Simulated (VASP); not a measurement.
# Where the states of MoGe₂ lie

MoGe₂ in the orthorhombic space group Pnma, a = 6.349 Å, b = 3.459 Å and c = 8.576 Å. Calculated in VASP with the r²SCAN functional (a plane-wave cutoff of 450 eV and 8 × 13 × 6 k-points). The cell was relaxed with r²SCAN. Zero is the Fermi level.

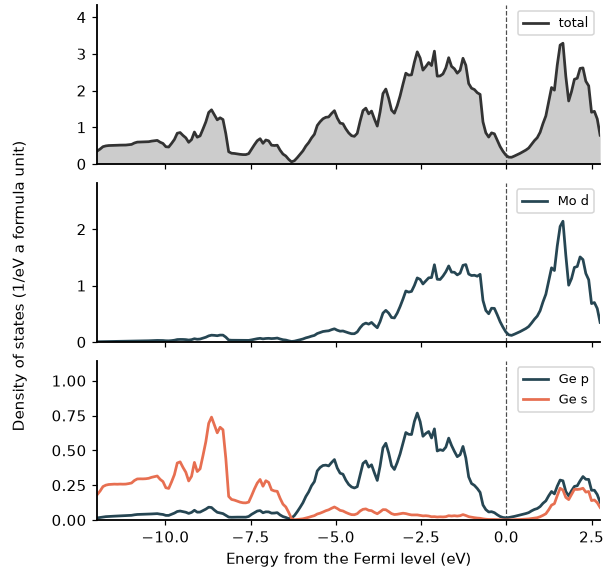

At the Fermi level there are 0.23 states per eV and formula unit; within 0.3 eV of it the states are mostly Mo d (about 70 %). The Fermi level lies in a dip, since the 2 eV below it average 1.8. Free of electron–phonon enhancement, the electronic heat capacity that goes with it has γ = 0.54 mJ/(mol K²). The curves by orbital and the shares of the total count only what lies inside spheres round the atoms; the rest lies between them. Spin–orbit coupling isn't included.

Run time: 33 min on 2 MPI ranks of Intel Xeon 6975P-C (Granite Rapids), shared host (VASP, SCF and DOS, r2SCAN, Ge2Mo, 12 atoms, k-mesh 8×13×6, cutoff 450 eV).
